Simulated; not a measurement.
# Relaxation around Ni on the Ge site in Ge₃N₄

Ni on the Ge site in Ge₃N₄, a crystal with space group P6₃/m: charge state +1, in a supercell of 56 atoms whose total spin moment was set to 5 μB. The atoms were relaxed with PBEsol.

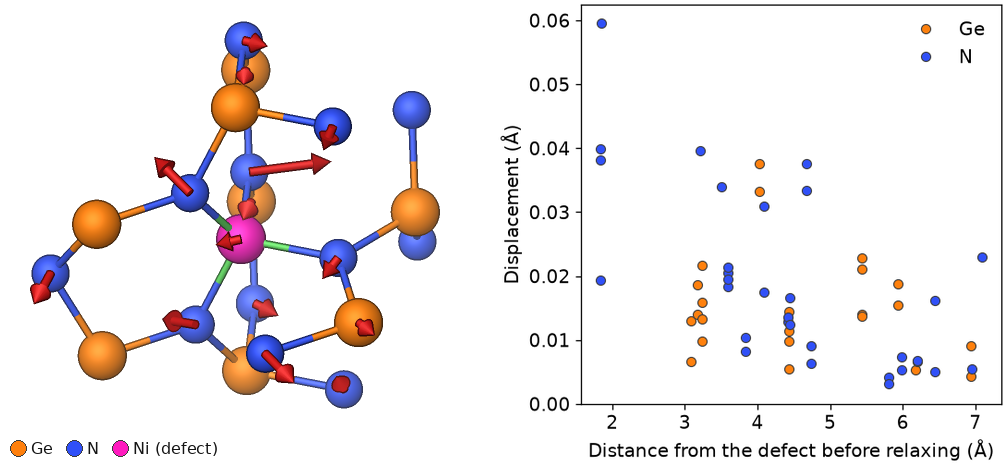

Left: the surroundings of the defect before relaxing, with arrows 25 times as long as the displacements. Right: how far each other atom moves.

The nearest neighbours of the Ni atom are four N. Their distance from it stays at 1.85 Å. Most of their motion is sideways. The largest displacement of another atom is 0.06 Å; beyond 4.0 Å, half the shortest distance between a defect and its periodic image, no atom moves by more than 0.04 Å.

Measured cost: 3.6 min on 4 threads of Arm Neoverse V1, shared host (relaxation of atoms, PBEsol, spin-polarised, NiGe23N32, 56 atoms, charge +1, k-mesh 1×1×1, cutoff 420 eV).
